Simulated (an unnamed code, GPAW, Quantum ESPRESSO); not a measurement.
# Bands by layer and vacuum level of the (111) face of fcc Al (9-atom slab), part 5 of 8

Wanted: the bands by layer, the work function or ionisation potential, and valence spectra of the (111) face of fcc Al (9-atom slab).

What experiments report for this system:
- Work function, clean Al(111): 4.24 eV (quoted literature experimental value). Quoted in “Microstructure, Corrosion and Mechanical Properties of TiC Particles/Al-5Mg Composite Fillers for Tungsten Arc Welding of 5083 Aluminum Alloy”, 2019, pmc:6766326.

unnamed code, Quantum ESPRESSO 7.5 and GPAW 26.7.0; DFT, PBE, plane-wave PAW, default files, scalar-relativistic (the session's first sound run).

So far, work function, upper face (eV): step 3 (relaxing the atoms, PBE) 4.04; step 4 (bands by layer, PBE) 4.08; step 5 (core levels by total-energy differences, PBE) 4.07; step 7 (Quantum ESPRESSO: planar potential) 4.08.

**8. Projected DOS and spectra**

Level of this step: DFT, PBE, plane waves, ultrasoft GBRV pseudopotentials, scalar-relativistic (Quantum ESPRESSO).

projwfc.x splits the states by atom and shell, which the spectra need, since each shell has its own cross section.

Input file projwfc.in:

```
&projwfc
  prefix = 'pes'
  outdir = './tmp'
  filpdos = 'pes'
  ngauss = 0
  degauss = 0.01102
  DeltaE = 0.05
  Emin = -26.84
  Emax = 15.16
/
```

Run with:

```sh
$ OMP_NUM_THREADS=1 mpirun -n 4 projwfc.x -in projwfc.in > projwfc.out
```

Output:

```text
[banner, memory and clock lines left out]
Program PROJWFC v.7.5 starts

          URL

     ./tmp/pes.save/

     IMPORTANT: XC functional enforced from input :
     Exchange-correlation= PBE
                           (   1   4   3   4   0   0   0)
     Any further DFT definition will be discarded
     Please, verify this is what you really want

     negative rho (up, down):  1.758E-04 0.000E+00

     Gaussian broadening (read from input): ngauss,degauss=   0    0.011020

     Calling projwave ....
     one sub-group per band group will be used

     linear algebra parallelized on   4 procs

  Problem Sizes
  natomwfc =           36
  nx       =           18
  nbnd     =           24
  nkstot   =           37
  npwx     =         1832
  nkb      =           81

     Atomic states used for projection
     (read from pseudopotential files):

     state #   1: atom   1 (Al ), wfc  1 (l=0 m= 1)
     state #   2: atom   1 (Al ), wfc  2 (l=1 m= 1)
     state #   3: atom   1 (Al ), wfc  2 (l=1 m= 2)
     state #   4: atom   1 (Al ), wfc  2 (l=1 m= 3)
     state #   5: atom   2 (Al ), wfc  1 (l=0 m= 1)
     state #   6: atom   2 (Al ), wfc  2 (l=1 m= 1)
     state #   7: atom   2 (Al ), wfc  2 (l=1 m= 2)
     state #   8: atom   2 (Al ), wfc  2 (l=1 m= 3)
     state #   9: atom   3 (Al ), wfc  1 (l=0 m= 1)
     state #  10: atom   3 (Al ), wfc  2 (l=1 m= 1)
     state #  11: atom   3 (Al ), wfc  2 (l=1 m= 2)
     state #  12: atom   3 (Al ), wfc  2 (l=1 m= 3)
     state #  13: atom   4 (Al ), wfc  1 (l=0 m= 1)
     state #  14: atom   4 (Al ), wfc  2 (l=1 m= 1)
     state #  15: atom   4 (Al ), wfc  2 (l=1 m= 2)
     state #  16: atom   4 (Al ), wfc  2 (l=1 m= 3)
[...]
state #  29: atom   8 (Al ), wfc  1 (l=0 m= 1)
     state #  30: atom   8 (Al ), wfc  2 (l=1 m= 1)
     state #  31: atom   8 (Al ), wfc  2 (l=1 m= 2)
     state #  32: atom   8 (Al ), wfc  2 (l=1 m= 3)
     state #  33: atom   9 (Al ), wfc  1 (l=0 m= 1)
     state #  34: atom   9 (Al ), wfc  2 (l=1 m= 1)
     state #  35: atom   9 (Al ), wfc  2 (l=1 m= 2)
     state #  36: atom   9 (Al ), wfc  2 (l=1 m= 3)

 k =   0.0000000000  0.0000000000  0.0000000000
==== e(   1) =    -7.90157 eV ====
     psi = 0.178*[#  17]+0.167*[#  13]+0.167*[#  21]+0.128*[#   9]+0.128*[#  25]
          +0.068*[#   5]+0.068*[#  29]+0.018*[#   1]+0.018*[#  33]+0.012*[#   6]
          +0.012*[#  30]+0.010*[#   2]+0.010*[#  34]+0.005*[#  10]+0.005*[#  26]

    |psi|^2 = 0.995
==== e(   2) =    -7.69333 eV ====
     psi = 0.154*[#   9]+0.154*[#  25]+0.138*[#   5]+0.138*[#  29]+0.061*[#  13]
          +0.061*[#  21]+0.057*[#  18]+0.047*[#   1]+0.047*[#  33]+0.037*[#  14]
          +0.037*[#  22]+0.021*[#   2]+0.021*[#  34]+0.008*[#   6]+0.008*[#  30]
          +0.004*[#  10]+0.004*[#  26]
    |psi|^2 = 0.994
==== e(   3) =    -7.26833 eV ====
     psi = 0.134*[#  17]+0.123*[#   5]+0.123*[#  29]+0.082*[#  10]+0.082*[#  26]
          +0.072*[#   1]+0.072*[#  33]+0.067*[#  14]+0.067*[#  22]+0.041*[#  13]
          +0.041*[#  21]+0.022*[#   2]+0.022*[#  34]+0.021*[#   9]+0.021*[#  25]
          +0.004*[#   6]+0.004*[#  30]
    |psi|^2 = 0.994
==== e(   4) =    -6.72445 eV ====
     psi = 0.109*[#  18]+0.097*[#   1]+0.097*[#  33]+0.096*[#  10]+0.096*[#  26]
          +0.091*[#  13]+0.091*[#  21]+0.066*[#   5]+0.066*[#  29]+0.056*[#   6]
          +0.056*[#  30]+0.017*[#   9]+0.017*[#  25]+0.014*[#   2]+0.014*[#  34]
          +0.005*[#  14]+0.005*[#  22]
    |psi|^2 = 0.994
==== e(   5) =    -6.04941 eV ====
     psi = 0.130*[#   6]+0.130*[#  30]+0.118*[#  14]+0.118*[#  22]+0.113*[#   1]
          +0.113*[#  33]+0.087*[#  17]+0.072*[#   9]+0.072*[#  25]+0.010*[#   5]
          +0.010*[#  29]+0.006*[#  10]+0.006*[#  26]+0.003*[#   2]+0.003*[#  34]

    |psi|^2 = 0.995
==== e(   6) =    -5.24465 eV ====
     psi = 0.133*[#   6]+0.133*[#  30]+0.128*[#  18]+0.118*[#   1]+0.118*[#  33]
          +0.065*[#  13]+0.065*[#  21]+0.054*[#  10]+0.054*[#  26]+0.038*[#   9]
          +0.038*[#  25]+0.020*[#  14]+0.020*[#  22]+0.004*[#   5]+0.004*[#  29]

    |psi|^2 = 0.994
==== e(   7) =    -4.29705 eV ====
     psi = 0.126*[#  10]+0.126*[#  26]+0.111*[#   1]+0.111*[#  33]+0.079*[#  17]
          +0.072*[#  14]+0.072*[#  22]+0.057*[#   6]+0.057*[#  30]+0.040*[#   5]
          +0.040*[#  29]+0.036*[#  13]+0.036*[#  21]+0.014*[#   2]+0.014*[#  34]

    |psi|^2 = 0.994
==== e(   8) =    -3.17136 eV ====
     psi = 0.130*[#  18]+0.101*[#  14]+0.101*[#  22]+0.100*[#   1]+0.100*[#  33]
          +0.072*[#   5]+0.072*[#  29]+0.056*[#   9]+0.056*[#  25]+0.045*[#   2]
          +0.045*[#  34]+0.037*[#  10]+0.037*[#  26]+0.018*[#  13]+0.018*[#  21]
          +0.001*[#   6]+0.001*[#  30]
    |psi|^2 = 0.992
==== e(   9) =    -1.91870 eV ====
     psi = 0.094*[#   2]+0.094*[#  34]+0.089*[#   1]+0.089*[#  33]+0.085*[#  17]
[...]
+0.003*[#  14]+0.003*[#  22]
    |psi|^2 = 0.983
==== e(  10) =    -0.78121 eV ====
     psi = 0.125*[#   2]+0.125*[#  34]+0.089*[#  18]+0.086*[#  14]+0.086*[#  22]
[...]
+0.002*[#  13]+0.002*[#  21]
    |psi|^2 = 0.988
==== e(  11) =     0.70706 eV ====
     psi = 0.132*[#   2]+0.132*[#  34]+0.120*[#  17]+0.097*[#  13]+0.097*[#  21]
[...]
+0.010*[#   5]+0.010*[#  29]
    |psi|^2 = 0.971
==== e(  12) =     2.22391 eV ====
     psi = 0.144*[#   2]+0.144*[#  34]+0.107*[#   9]+0.107*[#  25]+0.083*[#   5]
[...]
+0.037*[#  22]+0.017*[#   6]+0.017*[#  30]
    |psi|^2 = 0.956
==== e(  13) =     3.72538 eV ====
     psi = 0.143*[#   2]+0.143*[#  34]+0.131*[#   5]+0.131*[#  29]+0.106*[#  17]
[...]
+0.003*[#   6]+0.003*[#  30]
    |psi|^2 = 0.939
==== e(  14) =     5.17808 eV ====
     psi = 0.117*[#   2]+0.117*[#  34]+0.074*[#  13]+0.074*[#  21]+0.070*[#   5]
[...]
+0.002*[#  14]+0.002*[#  22]
    |psi|^2 = 0.876
==== e(  15) =     6.34315 eV ====
     psi = 0.070*[#   6]+0.070*[#  30]+0.066*[#   9]+0.066*[#  25]+0.052*[#   2]
[...]
|psi|^2 = 0.537
==== e(  16) =     7.12334 eV ====
     psi = 0.035*[#  13]+0.035*[#  21]+0.034*[#  10]+0.034*[#  26]+0.021*[#  18]
[...]
|psi|^2 = 0.217
[...]
+0.007*[#  33]+0.003*[#   5]+0.003*[#  29]
[...]
+0.002*[#  14]+0.002*[#  22]
[...]
+0.001*[#   9]+0.001*[#  25]
[...]
+0.007*[#  33]+0.007*[#   5]+0.007*[#  29]
[...]
+0.003*[#  29]
[...]
+0.002*[#   4]+0.002*[#  35]+0.002*[#  36]
[...]
+0.002*[#  24]
[...]
+0.002*[#   7]+0.002*[#   8]+0.002*[#  31]+0.002*[#  32]
[...]
+0.001*[#  27]+0.001*[#  28]
[...]
+0.002*[#  20]
[...]
+0.001*[#  12]+0.001*[#  27]+0.001*[#  28]+0.001*[#  30]
[...]
+0.001*[#  36]
[...]
+0.002*[#  16]+0.002*[#  23]+0.002*[#  24]
[...]
+0.003*[#  19]+0.003*[#  20]+0.003*[#  30]
[...]
+0.001*[#  11]+0.001*[#  12]+0.001*[#  27]+0.001*[#  28]
[...]
+0.002*[#  29]
[...]
+0.002*[#  15]+0.002*[#  16]+0.002*[#  23]+0.002*[#  24]
[...]
+0.001*[#  27]+0.001*[#  28]+0.001*[#  19]+0.001*[#  20]
[...]
+0.002*[#  24]+0.002*[#  34]
[...]
+0.002*[#  26]+0.001*[#   1]+0.001*[#  33]+0.001*[#  17]
[...]
+0.002*[#   5]+0.002*[#  29]+0.001*[#  17]+0.001*[#  18]
[...]
k =   0.0000000000  0.1283000598  0.0000000000
[...]
+0.002*[#   4]+0.002*[#  35]+0.002*[#  36]
[...]
+0.006*[#  36]+0.003*[#  10]+0.003*[#  26]
[...]
+0.002*[#  12]+0.002*[#  27]+0.002*[#  28]
[...]
+0.001*[#   7]+0.001*[#   8]+0.001*[#  31]+0.001*[#  32]
[...]
+0.004*[#  27]+0.004*[#  28]
[...]
+0.003*[#  15]+0.003*[#  16]+0.003*[#  23]+0.003*[#  24]
[...]
+0.001*[#  24]+0.001*[#   6]+0.001*[#  30]
[...]
+0.002*[#  21]
[...]
+0.002*[#  36]
[...]
+0.002*[#  28]
[...]
+0.003*[#  27]+0.003*[#  28]+0.003*[#  14]+0.003*[#  22]
[...]
+0.001*[#  29]
[...]
+0.002*[#  33]+0.002*[#   9]+0.002*[#  25]
[...]
+0.001*[#   4]+0.001*[#  35]+0.001*[#  36]
[...]
+0.002*[#  24]
[...]
+0.001*[#   4]+0.001*[#  35]+0.001*[#  36]
[...]
+0.003*[#  35]+0.003*[#  36]+0.003*[#   1]+0.003*[#  33]
[...]
+0.005*[#   6]+0.005*[#  30]+0.005*[#  33]+0.002*[#  17]
[...]
+0.001*[#  12]+0.001*[#  27]+0.001*[#  28]+0.001*[#  33]
[...]
+0.005*[#  11]+0.005*[#  12]+0.005*[#  27]+0.005*[#  28]
[...]
k =   0.0000000000  0.1924500897  0.0000000000
[...]
+0.003*[#  36]+0.003*[#  10]+0.003*[#  26]
[...]
+0.006*[#  30]+0.002*[#  10]+0.002*[#  26]
[...]
+0.002*[#   7]+0.002*[#   8]+0.002*[#  31]+0.002*[#  32]
[...]
+0.005*[#   5]+0.005*[#  29]
[...]
+0.003*[#  24]
[...]
+0.002*[#  30]
[...]
+0.001*[#  10]+0.001*[#  26]
[...]
+0.002*[#  34]
[...]
+0.001*[#  35]+0.001*[#  36]
[...]
k =   0.0000000000  0.2566001197  0.0000000000
[...]
+0.002*[#  32]
[...]
+0.004*[#  24]
[...]
+0.003*[#  17]
[...]
+0.007*[#   6]+0.007*[#  30]
[...]
+0.001*[#  23]+0.001*[#  24]
[...]
k =   0.0000000000  0.3207501496  0.0000000000
[...]
+0.004*[#  18]+0.002*[#  17]
[...]
+0.002*[#  25]+0.002*[#  18]
[...]
+0.002*[#  23]+0.002*[#  24]
[...]
+0.005*[#  23]+0.005*[#  24]
[...]
k =   0.0000000000  0.3849001795  0.0000000000
[...]
+0.010*[#   2]+0.010*[#  34]
[...]
k =   0.0000000000  0.4490502094  0.0000000000
[...]
+0.017*[#  23]+0.017*[#  24]+0.003*[#   2]+0.003*[#  34]
[...]
[... cut ...]
1]+0.005*[#  33]

[...]
+0.006*[#  31]+0.006*[#  32]+0.002*[#   5]+0.002*[#  29]
[...]
k =   0.2222222222  0.3849001795  0.0000000000
[...]
+0.010*[#  28]+0.002*[#  14]+0.002*[#  22]
[...]
+0.004*[#  31]+0.004*[#  32]+0.002*[#  10]+0.002*[#  26]
[...]
+0.017*[#  23]+0.017*[#  24]+0.003*[#   2]+0.003*[#  34]
[...]
+0.008*[#  24]
[...]
+0.005*[#  23]+0.005*[#  24]+0.003*[#  19]+0.003*[#  20]
[...]
+0.007*[#  36]+0.001*[#   1]+0.001*[#  33]
[...]
+0.003*[#  22]+0.001*[#  10]+0.001*[#  26]
[...]
+0.002*[#  33]
[...]
+0.002*[#  10]+0.002*[#  26]
[...]
+0.007*[#  21]+0.006*[#   9]+0.006*[#  25]
[...]
+0.002*[#  29]
[...]
+0.004*[#  11]+0.004*[#  12]+0.004*[#  27]+0.004*[#  28]
[...]
+0.001*[#  34]
[...]
+0.001*[#  24]
[...]
+0.006*[#  34]+0.001*[#   5]+0.001*[#  29]
[...]
+0.003*[#   5]+0.003*[#  29]+0.002*[#   1]+0.002*[#  33]
[...]
|psi|^2 = 0.964
==== e(  24) =     6.05159 eV ====
     psi = 0.067*[#   3]+0.067*[#   4]+0.067*[#  35]+0.067*[#  36]+0.058*[#   1]
[...]
+0.003*[#  29]+0.002*[#  14]+0.002*[#  22]
    |psi|^2 = 0.870

 k =   0.2222222222 -0.7056503291  0.0000000000
==== e(   1) =    -3.43042 eV ====
     psi = 0.065*[#  19]+0.065*[#  20]+0.062*[#  15]+0.062*[#  16]+0.062*[#  23]
[...]
+0.002*[#  30]
    |psi|^2 = 0.995
==== e(   2) =    -3.22906 eV ====
     psi = 0.067*[#  11]+0.067*[#  12]+0.067*[#  27]+0.067*[#  28]+0.063*[#   9]
[...]
+0.002*[#  30]
    |psi|^2 = 0.995
==== e(   3) =    -2.81514 eV ====
     psi = 0.071*[#  17]+0.071*[#  19]+0.071*[#  20]+0.060*[#   5]+0.060*[#  29]
[...]
+0.010*[#  28]+0.009*[#   2]+0.009*[#  34]
    |psi|^2 = 0.995
==== e(   4) =    -2.28754 eV ====
     psi = 0.060*[#  13]+0.060*[#  21]+0.054*[#  15]+0.054*[#  16]+0.054*[#  23]
[...]
+0.009*[#  34]+0.002*[#  14]+0.002*[#  22]
    |psi|^2 = 0.994
==== e(   5) =    -1.63495 eV ====
     psi = 0.060*[#  17]+0.055*[#   1]+0.055*[#  33]+0.055*[#   9]+0.055*[#  25]
[...]
+0.005*[#  32]+0.005*[#  34]+0.002*[#  10]+0.002*[#  26]
    |psi|^2 = 0.993
==== e(   6) =    -0.86189 eV ====
     psi = 0.059*[#  18]+0.058*[#   1]+0.058*[#   6]+0.058*[#  30]+0.058*[#  33]
          +0.052*[#   3]+0.052*[#   4]+0.052*[#  35]+0.052*[#  36]+0.045*[#  13]
          +0.045*[#  21]+0.038*[#  15]+0.038*[#  16]+0.038*[#  23]+0.038*[#  24]
          +0.029*[#   9]+0.029*[#  25]+0.027*[#  10]+0.027*[#  26]+0.025*[#  11]
          +0.025*[#  12]+0.025*[#  27]+0.025*[#  28]+0.010*[#  14]+0.010*[#  22]
          +0.004*[#   5]+0.004*[#  29]+0.003*[#   7]+0.003*[#   8]+0.003*[#  31]
          +0.003*[#  32]
    |psi|^2 = 0.992
==== e(   7) =     0.03695 eV ====
     psi = 0.076*[#  10]+0.076*[#  26]+0.047*[#   1]+0.047*[#  33]+0.047*[#   3]
          +0.047*[#   4]+0.047*[#  35]+0.047*[#  36]+0.045*[#  17]+0.045*[#  19]
          +0.045*[#  20]+0.041*[#  14]+0.041*[#  22]+0.032*[#   6]+0.032*[#  30]
          +0.025*[#   7]+0.025*[#   8]+0.025*[#  31]+0.025*[#  32]+0.024*[#   5]
          +0.024*[#  29]+
```

This step gave:

* share of occupied states in no projected shell: 0.0156 of the occupied states in the window
* DOS at the Fermi level: 3.359 states/eV/cell

This run's widths, added to any smearing of the DOS itself: Gaussian 0.35 eV, Lorentzian 0.2 eV. Table of intensity by binding energy, zero at the Fermi level; values in % of the maximum within 13 eV:

```tsv
binding energy (eV)	21.2 eV	60 eV	600 eV	1486.7 eV	5950 eV
0	51.9	52.0	51.7	51.5	51.3
2	87.7	89.5	84.5	80.9	77.7
4	83.4	82.2	83.5	83.5	83.4
6	66.1	63.0	67.5	68.9	69.9
8	51.4	47.5	53.2	55.0	56.4
10	30.8	25.0	34.4	38.4	41.8
```

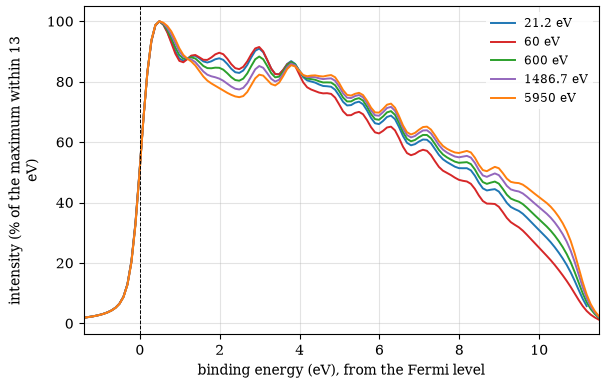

Intensity, plotted against binding energy.

Spectra as before, but with a recipe of its own (widths, and in some runs the light), which changes peak heights and what is resolved: Gaussian 0.35 eV, Lorentzian 0.2 eV plus 0 times the binding energy, linear light, analyser at 54.7°, emission 0° from the normal, Fermi edge at 77 K; some photon energies differ too.

(Part 5 of 8 ends here.)

[Logs are printed without paths, hosts, clocks, repeated set-up lines and the standing remarks that a program may print on its own settings, such as how far it seeks lower states.]

[Hosts, paths, dates, database ids (printed as entryN), source tags and the programs' standing remarks are cut or masked in the printed files.]

[Maps of the electrostatic potential energy from the unnamed code leave out the sawtooth potential of an applied field or a dipole correction, so their vacuum need not be flat; work functions include it.]
